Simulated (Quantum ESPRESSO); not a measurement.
# BAsO4 (I-4): cell and dielectric tensors by ph.x

Aim: the relaxed cell of BAsO4 (I-4) and its electronic and static dielectric tensors, which screen a charged defect from its periodic copies.

Main program and level: Quantum ESPRESSO 7.5; Quantum ESPRESSO plane-wave DFT, PBEsol, GBRV 1.5 PBEsol potentials.

## Step 1: The starting structure

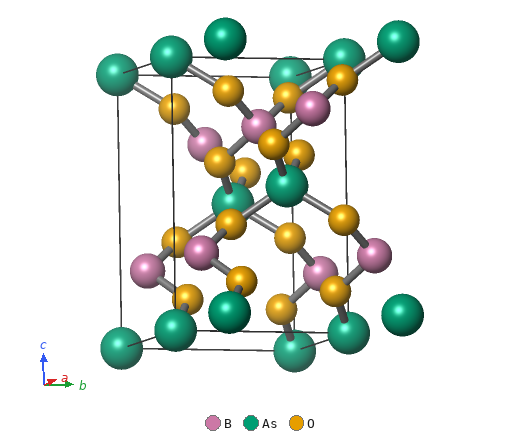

The starting structure, seen slightly off an axis (boron pink, arsenic teal, oxygen orange). 2×1×1 cells are drawn. This picture shows the conventional cell, with its axes. Bonds to atoms that aren't drawn are left out. Some periodic images of atoms are drawn too.

## Step 2: Relaxing cell and atoms

Linear response needs a structure at rest, so cell and atoms are relaxed first, and a last SCF run takes the basis of the final cell.

pw.in

```
&CONTROL
  calculation = 'vc-relax'
  prefix = 'pwscf'
  outdir = './tmp'
  pseudo_dir = './pseudo'
  tprnfor = .true.
  tstress = .true.
  disk_io = 'low'
  nstep = 70
  forc_conv_thr = 0.00019
  etot_conv_thr = 0.0001
/
&SYSTEM
  ibrav = 0
  nat = 6
  ntyp = 3
  ecutwfc = 40
  ecutrho = 324
  nbnd = 20
  occupations = 'fixed'
/
&ELECTRONS
  conv_thr = 6d-09
  electron_maxstep = 100
  mixing_beta = 0.5
/
&IONS
  ion_dynamics = 'bfgs'
/
&CELL
  press_conv_thr = 0.3
/
ATOMIC_SPECIES
B     10.8100 b_pbesol_v1.4.uspp.F.UPF
As    74.9216 as_pbesol_v1.uspp.F.UPF
O     15.9990 o_pbesol_v1.2.uspp.F.UPF
CELL_PARAMETERS angstrom
  -2.2459351000    2.2459351000    3.4059291000
   2.2459351000   -2.2459351000    3.4059291000
   2.2459351000    2.2459351000   -3.4059291000
ATOMIC_POSITIONS crystal
B      0.2500000000    0.7500000000    0.5000000000
As     0.0000000000    0.0000000000    0.0000000000
O      0.1439209500    0.0266398900    0.4355910500
O      0.2916701000    0.8560790500    0.8827189400
O      0.5910488400    0.7083299000    0.5644089500
O      0.9733601100    0.4089511600    0.1172810600
K_POINTS automatic
8 8 8 0 0 0
```

Launch:

```bash
OMP_NUM_THREADS=1 mpirun -n 4 pw.x -nk 4 -in pw.in > pw.out
```

What it wrote:

```text
[shortened: banners, details of potentials and solvers, and blank lines are left out]
     Message from routine setup:
     using ibrav=0 with symmetry is DISCOURAGED, use correct ibrav instead
     K-points division:     npool     =       4
     G-vector sticks info
     bravais-lattice index     =            0
     lattice parameter (alat)  =       8.8007  a.u.
     unit-cell volume          =     463.7529 (a.u.)^3
     number of atoms/cell      =            6
     number of atomic types    =            3
     number of electrons       =        32.00
     number of Kohn-Sham states=           20
     kinetic-energy cutoff     =      40.0000  Ry
     charge density cutoff     =     324.0000  Ry
     scf convergence threshold =      6.0E-09
     mixing beta               =       0.5000
     number of iterations used =            8  plain     mixing
     energy convergence thresh.=      1.0E-04
     force convergence thresh. =      1.9E-04
     press convergence thresh. =      3.0E-01
     Exchange-correlation= SLA  PW   PSX  PSC
                           (   1   4  10   8   0   0   0)
     nstep                     =           70
     crystal axes: (cart. coord. in units of alat)
               a(1) = (  -0.482258   0.482258   0.731337 )
               a(2) = (   0.482258  -0.482258   0.731337 )
               a(3) = (   0.482258   0.482258  -0.731337 )
     PseudoPot. # 1 for B  read from file:
     b_pbesol_v1.4.uspp.F.UPF
     Pseudo is Ultrasoft + core correction, Zval =  3.0
     PseudoPot. # 2 for As read from file:
     as_pbesol_v1.uspp.F.UPF
     Pseudo is Ultrasoft + core correction, Zval =  5.0
[...]
PseudoPot. # 3 for O  read from file:
     o_pbesol_v1.2.uspp.F.UPF
     Pseudo is Ultrasoft + core correction, Zval =  6.0
[...]
atomic species   valence    mass     pseudopotential
     B                 3.00    10.81000     B ( 1.00)
     As                5.00    74.92160     As( 1.00)
     O                 6.00    15.99900     O ( 1.00)
      4 Sym. Ops. (no inversion) found
     site n.     atom                  positions (alat units)
         1        B      tau(   1) = (   0.4822580   0.0000000   0.3656687  )
         2        As     tau(   2) = (   0.0000000   0.0000000   0.0000000  )
[...]
number of k points=    78
                       cart. coord. in units 2pi/alat
        k(    1) = (   0.0000000   0.0000000   0.0000000), wk =   0.0039062
        k(    2) = (   0.1295987   0.1295987   0.0000000), wk =   0.0156250
[...]
Dense  grid:    45729 G-vectors     FFT dimensions: (  54,  54,  54)
     Smooth grid:    15825 G-vectors     FFT dimensions: (  36,  36,  36)
     starting charge      31.9995, renormalised to      32.0000
     Self-consistent Calculation
     iteration #  1     ecut=    40.00 Ry     beta= 0.50
     total energy              =    -174.99756844 Ry
     estimated scf accuracy    <       1.28912730 Ry
     iteration #  2     ecut=    40.00 Ry     beta= 0.50
[...]
[... 70 further cycles ...]
[...]
total energy              =    -175.40576217 Ry
     estimated scf accuracy    <          4.1E-09 Ry
     iteration # 11     ecut=    40.00 Ry     beta= 0.50
     End of self-consistent calculation
          k = 0.0000 0.0000 0.0000 (  2013 PWs)   bands (ev):
   -17.7558 -14.7251 -14.7251 -14.3262  -8.0808  -3.9942  -3.9942  -2.9976
    -0.7132  -0.0041   0.8542   1.7503   1.7503   1.9145   1.9145   2.0262
[...]
k = 0.1287 0.1287 0.0000 (  2002 PWs)   bands (ev):
   -17.6625 -14.8816 -14.7345 -14.3631  -7.9240  -4.1692  -3.8506  -2.8691
    -0.8019   0.1214   0.9156   1.4712   1.7019   1.8016   1.9634   2.0591
[...]
[... the bands of further k-points are left out ...]
     highest occupied, lowest unoccupied level (ev):     2.4725    6.8307
!    total energy              =    -175.40576217 Ry
     estimated scf accuracy    <          4.8E-11 Ry
     The total energy is the sum of the following terms:
     one-electron contribution =     -65.29559673 Ry
     hartree contribution      =      49.73226009 Ry
     xc contribution           =     -63.22718559 Ry
     ewald contribution        =     -96.61523994 Ry
     convergence has been achieved in  11 iterations
     Forces acting on atoms (cartesian axes, Ry/au):
     atom    1 type  1   force =     0.00000000    0.00000000    0.00000000
     atom    2 type  2   force =     0.00000000    0.00000000   -0.00000000
[...]
Total force =     0.000304     Total SCF correction =     0.000014
          total   stress  (Ry/bohr**3)                   (kbar)     P=        0.11
   0.00000053   0.00000000  -0.00000000            0.08        0.00       -0.00
  -0.00000000   0.00000053  -0.00000000           -0.00        0.08       -0.00
[...]
JOB DONE.
```

Elapsed: 3.4 min, on 4 MPI ranks of Arm Neoverse V1, shared host; peak memory 0.49 GiB; 14 min of CPU time.

The volume goes from 68.72 to 69.66 Å³, a change of 1.4 %.

## Step 3: Response to a field and to displacements

After an SCF run on the relaxed cell, ph.x solves the response to a uniform field (electronic tensor, Born charges) and to each displacement at the zone centre; dynmat.x imposes the sum rule and adds the polar modes' share, which gives the static tensor.

pw.in

```
&CONTROL
  calculation = 'scf'
  prefix = 'pwscf'
  outdir = './tmp'
  pseudo_dir = './pseudo'
  tprnfor = .true.
  disk_io = 'low'
/
&SYSTEM
  ibrav = 0
  nat = 6
  ntyp = 3
  ecutwfc = 40
  ecutrho = 324
  nbnd = 20
  occupations = 'fixed'
/
&ELECTRONS
  conv_thr = 6d-09
  electron_maxstep = 100
  mixing_beta = 0.5
/
ATOMIC_SPECIES
B     10.8100 b_pbesol_v1.4.uspp.F.UPF
As    74.9216 as_pbesol_v1.uspp.F.UPF
O     15.9990 o_pbesol_v1.2.uspp.F.UPF
CELL_PARAMETERS angstrom
  -2.2612779783    2.2612779783    3.4058343256
   2.2612779783   -2.2612779783    3.4058343256
   2.2612779783    2.2612779783   -3.4058343256
ATOMIC_POSITIONS crystal
B      0.2500000000    0.7500000000    0.5000000000
As     0.0000000000    0.0000000000    0.0000000000
O      0.1456005287    0.0293281807    0.4418161432
O      0.2962156145    0.8543994713    0.8837276521
O      0.5875120376    0.7037843855    0.5581838568
O      0.9706718193    0.4124879624    0.1162723479
K_POINTS automatic
8 8 8 0 0 0
```

ph.in

```
dielectric tensors
&INPUTPH
  prefix = 'pwscf'
  outdir = './tmp'
  tr2_ph = 1d-15
  epsil = .true.
  trans = .true.
  fildyn = 'dyn'
  alpha_mix(1) = 0.5
/
0.0 0.0 0.0
```

dynmat.in

```
&INPUT
  fildyn = 'dyn'
  asr = 'crystal'
  lperm = .true.
/
```

Launch:

```bash
OMP_NUM_THREADS=1 mpirun -n 4 pw.x -nk 4 -in pw.in > pw.out
OMP_NUM_THREADS=1 mpirun -n 4 ph.x -nk 4 -in ph.in > ph.out
OMP_NUM_THREADS=1 dynmat.x -in dynmat.in > dynmat.out
```

What it wrote:

```text
[shortened: banners, details of potentials and solvers, and blank lines are left out]
[banner, memory and clock lines left out]
     ./tmp/pwscf.save/
     IMPORTANT: XC functional enforced from input :
     Exchange-correlation= PBESOL
                           (   1   4  10   8   0   0   0)
     Any further DFT definition will be discarded
     Please, verify this is what you really want
     G-vector sticks info
     Number and degeneracy of irreps per q-point
       N         xq(1)         xq(2)         xq(3)   N irreps
Eigenvectors exchange needed    9   14
Eigenvectors exchange needed   11   16
Eigenvectors exchange needed   13   18
Eigenvectors exchange needed   15   18
Eigenvectors exchange needed   17   18
       1   0.000000000   0.000000000   0.000000000      13
        1   1   1   1   1   1   1   1   2   2   2   2   2
     Calculation of q =    0.0000000   0.0000000   0.0000000
     dielectric tensors
     bravais-lattice index     =            0
     lattice parameter (alat)  =       8.8286  a.u.
     unit-cell volume          =     470.0976 (a.u.)^3
     number of atoms/cell      =            6
     number of atomic types    =            3
     kinetic-energy cut-off    =      40.0000  Ry
     charge density cut-off    =     324.0000  Ry
     convergence threshold     =      1.0E-15
     beta                      =       0.5000
     number of iterations used =            4
     Exchange-correlation= PBESOL
                           (   1   4  10   8   0   0   0)
     crystal axes: (cart. coord. in units of alat)
               a(1) = ( -0.4840  0.4840  0.7290 )
               a(2) = (  0.4840 -0.4840  0.7290 )
               a(3) = (  0.4840  0.4840 -0.7290 )
     Atoms inside the unit cell:
     site n.  atom      mass           positions (alat units)
        1  B      10.8100   tau(    1) = (    0.48402   -0.00000    0.36450  )
        2  As     74.9216   tau(    2) = (    0.00000    0.00000    0.00000  )
        3  O      15.9990   tau(    3) = (    0.15757    0.27013   -0.19456  )
        4  O      15.9990   tau(    4) = (    0.69791    0.15757    0.19456  )
        5  O      15.9990   tau(    5) = (    0.32645    0.21389    0.53444  )
        6  O      15.9990   tau(    6) = (   -0.21389    0.32645    0.92357  )
     Computing dynamical matrix for
                    q = (   0.0000000   0.0000000   0.0000000 )
      5 Sym.Ops. (with q -> -q+G )
     G cutoff =  639.6853  (  46313 G-vectors)     FFT grid: ( 54, 54, 54)
     G cutoff =  315.8940  (  16057 G-vectors)  smooth grid: ( 36, 36, 36)
     number of k points=    78
                       cart. coord. in units 2pi/alat
        k(    1) = (   0.0000000   0.0000000   0.0000000), wk =   0.0039062
[... left out ...]
     PseudoPot. # 1 for B  read from file:
     b_pbesol_v1.4.uspp.F.UPF
     Pseudo is Ultrasoft + core correction, Zval =  3.0
     PseudoPot. # 2 for As read from file:
     as_pbesol_v1.uspp.F.UPF
     Pseudo is Ultrasoft + core correction, Zval =  5.0
[...]
PseudoPot. # 3 for O  read from file:
     o_pbesol_v1.2.uspp.F.UPF
     Pseudo is Ultrasoft + core correction, Zval =  6.0
[...]
Mode symmetry, S_4 (-4)    point group:
[... left out ...]
      E*y (        0.32641       -2.02961        0.85505 )
      E*z (       -0.25781        0.79997       -1.64191 )
           atom    4  O     Mean Z*:       -1.59296
      E*x (       -2.02961       -0.32641        0.85505 )
      E*y (       -0.03940       -1.10735        0.15488 )
      E*z (        0.79997        0.25781       -1.64191 )
           atom    5  O     Mean Z*:       -1.59296
      E*x (       -1.10735        0.03940        0.15488 )
      E*y (        0.32641       -2.02961       -0.85505 )
      E*z (        0.25781       -0.79997       -1.64191 )
           atom    6  O     Mean Z*:       -1.59296
      E*x (       -2.02961       -0.32641       -0.85505 )
      E*y (       -0.03940       -1.10735       -0.15488 )
      E*z (       -0.79997       -0.25781       -1.64191 )
     Representation #   1 mode #   1
     Self-consistent Calculation
[... left out ...]
     Self-consistent Calculation
[... left out ...]
     Self-consistent Calculation
[... left out ...]
     Self-consistent Calculation
[... left out ...]
          Dielectric constant in cartesian axis
          (       3.103498141       0.000000687       0.000000000 )
          (      -0.000000687       3.103498141       0.000000000 )
          (      -0.000000000      -0.000000000       3.192899744 )
[... left out ...]
     freq (    1) =      -0.161178 [THz] =      -5.376313 [cm-1]
     freq (    2) =      -0.161178 [THz] =      -5.376313 [cm-1]
     freq (    3) =      -0.053876 [THz] =      -1.797095 [cm-1]
     freq (    4) =       6.192099 [THz] =     206.546200 [cm-1]
     freq (    5) =       6.192099 [THz] =     206.546200 [cm-1]
     freq (    6) =      10.318095 [THz] =     344.174608 [cm-1]
     freq (    7) =      10.940552 [THz] =     364.937533 [cm-1]
     freq (    8) =      13.740592 [THz] =     458.336811 [cm-1]
     freq (    9) =      13.740592 [THz] =     458.336811 [cm-1]
     freq (   10) =      14.686830 [THz] =     489.899922 [cm-1]
     freq (   11) =      16.816997 [THz] =     560.954639 [cm-1]
     freq (   12) =      23.284169 [THz] =     776.676270 [cm-1]
     freq (   13) =      24.443485 [THz] =     815.346910 [cm-1]
     freq (   14) =      24.443485 [THz] =     815.346910 [cm-1]
     freq (   15) =      26.604025 [THz] =     887.414743 [cm-1]
     freq (   16) =      27.260690 [THz] =     909.318750 [cm-1]
     freq (   17) =      27.260690 [THz] =     909.318750 [cm-1]
     freq (   18) =      27.967626 [THz] =     932.899578 [cm-1]
[... left out ...]
     freq (   1-   1) =         -5.4  [cm-1]   --> E    W_4        I+R
     freq (   2-   2) =         -5.4  [cm-1]   --> E*   W_2        I+R
     freq (   3-   3) =         -1.8  [cm-1]   --> B    W_3        I+R
     freq (   4-   4) =        206.5  [cm-1]   --> E    W_4        I+R
     freq (   5-   5) =        206.5  [cm-1]   --> E*   W_2        I+R
     freq (   6-   6) =        344.2  [cm-1]   --> B    W_3        I+R
     freq (   7-   7) =        364.9  [cm-1]   --> A    W_1        R
     freq (   8-   8) =        458.3  [cm-1]   --> E    W_4        I+R
     freq (   9-   9) =        458.3  [cm-1]   --> E*   W_2        I+R
     freq (  10-  10) =        489.9  [cm-1]   --> A    W_1        R
     freq (  11-  11) =        561.0  [cm-1]   --> B    W_3        I+R
     freq (  12-  12) =        776.7  [cm-1]   --> B    W_3        I+R
     freq (  13-  13) =        815.3  [cm-1]   --> E    W_4        I+R
     freq (  14-  14) =        815.3  [cm-1]   --> E*   W_2        I+R
     freq (  15-  15) =        887.4  [cm-1]   --> B    W_3        I+R
     freq (  16-  16) =        909.3  [cm-1]   --> E    W_4        I+R
     freq (  17-  17) =        909.3  [cm-1]   --> E*   W_2        I+R
     freq (  18-  18) =        932.9  [cm-1]   --> A    W_1        R
```

Wall time 21 min (4 MPI ranks); peak memory 0.64 GiB; 83 min of CPU time.

dynmat.x ends with

```
# mode   [cm-1]    [THz]      IR
    1     -0.00   -0.0000    0.0000
    2      0.00    0.0000    0.0000
    3      0.00    0.0000    0.0000
    4    206.47    6.1899    0.5214
    5    206.47    6.1899    0.5214
    6    343.95   10.3114    8.0190
    7    364.94   10.9406    0.0000
    8    458.17   13.7356    4.7338
    9    458.17   13.7356    4.7338
   10    489.90   14.6868    0.0000
   11    560.95   16.8170    0.0381
   12    776.62   23.2826    0.1794
   13    815.32   24.4427    3.8094
   14    815.32   24.4427    3.8094
   15    887.42   26.6043   31.8323
   16    909.31   27.2605   30.6058
   17    909.31   27.2605   30.6058
   18    932.90   27.9676    0.0000

Electronic dielectric permittivity tensor (relative, adimensional)
         3.103498   -0.000001   -0.000000
         0.000001    3.103498   -0.000000
         0.000000    0.000000    3.192900

 ... with zone-center polar mode contributions
         5.477097   -0.000001   -0.000000
         0.000001    5.477097   -0.000000
        -0.000000   -0.000000    6.518602
```

Electronic dielectric tensor:

```
3.10 0.00 0.00
0.00 3.10 0.00
0.00 0.00 3.19
```

Static dielectric tensor:

```
5.48 0.00 0.00
0.00 5.48 0.00
0.00 0.00 6.52
```

Optical modes at the zone centre without the long-range field (cm⁻¹): 206, 206, 344, 365, 458, 458, 490, 561, 777, 815, 815, 887, 909, 909, 933.

## Step 4: What came out

```
electronic dielectric constant, mean              : 3.13
static dielectric constant, mean                  : 5.82
lowest optical mode                               : 206 cm⁻¹
highest optical mode without the long-range field : 933 cm⁻¹
```

The electrons alone screen by 3.13 on average and the ions raise this to 5.82, so the ions give 46 % of the static constant. The static tensor is anisotropic, from 5.48 to 6.52. All optical modes are real, so the cell is stable against zone-centre distortions; other wavevectors weren't tested. A semilocal functional tends to give too large an electronic constant, the mesh wasn't converged for it, and all is harmonic and at 0 K.

[Logs are printed without paths, hosts, clocks, repeated set-up lines and the standing remarks that a program may print on its own settings, such as how far it seeks lower states.]

[Hosts, paths, dates, database ids (printed as entryN), source tags and the programs' standing remarks are cut or masked in the printed files.]
